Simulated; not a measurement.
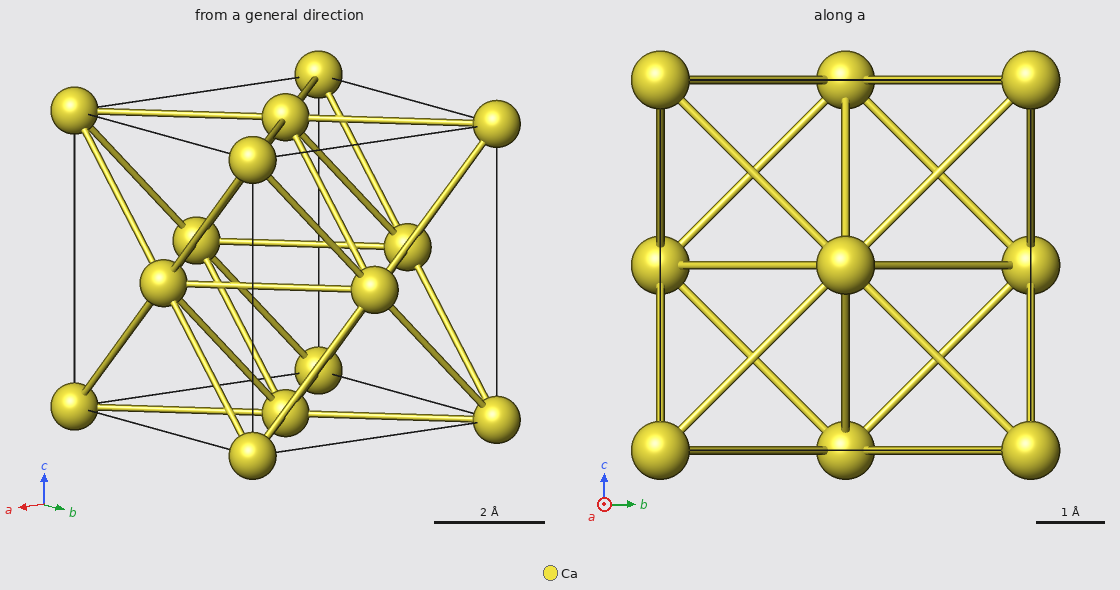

The image is a ball-and-stick drawing of a crystal, viewed from a general direction and along the a axis. The conventional unit cell is outlined; an atom on or near a face, edge or corner is repeated at each equivalent position.

Lattice: a = 5.525 Å, b = 5.525 Å, c = 5.525 Å, α = 90.00°, β = 90.00°, γ = 90.00°.

How many atoms does the box hold, once sharing is allowed for?

Answer. 4 (calcium), counting shared atoms by their share.

To which lattice type does it belong?

Answer. Face-centred cubic.

What is the name of this structure type?

Answer. Face-centred cubic (Cu type).

What is the topology of the bonding, in broad terms?

Answer. The bonds build a three-dimensional framework.

The structure comes from a measured structure from the Crystallography Open Database. Earlier steps of the study may have refined or changed the cell and positions. It went into a calculation with the program.
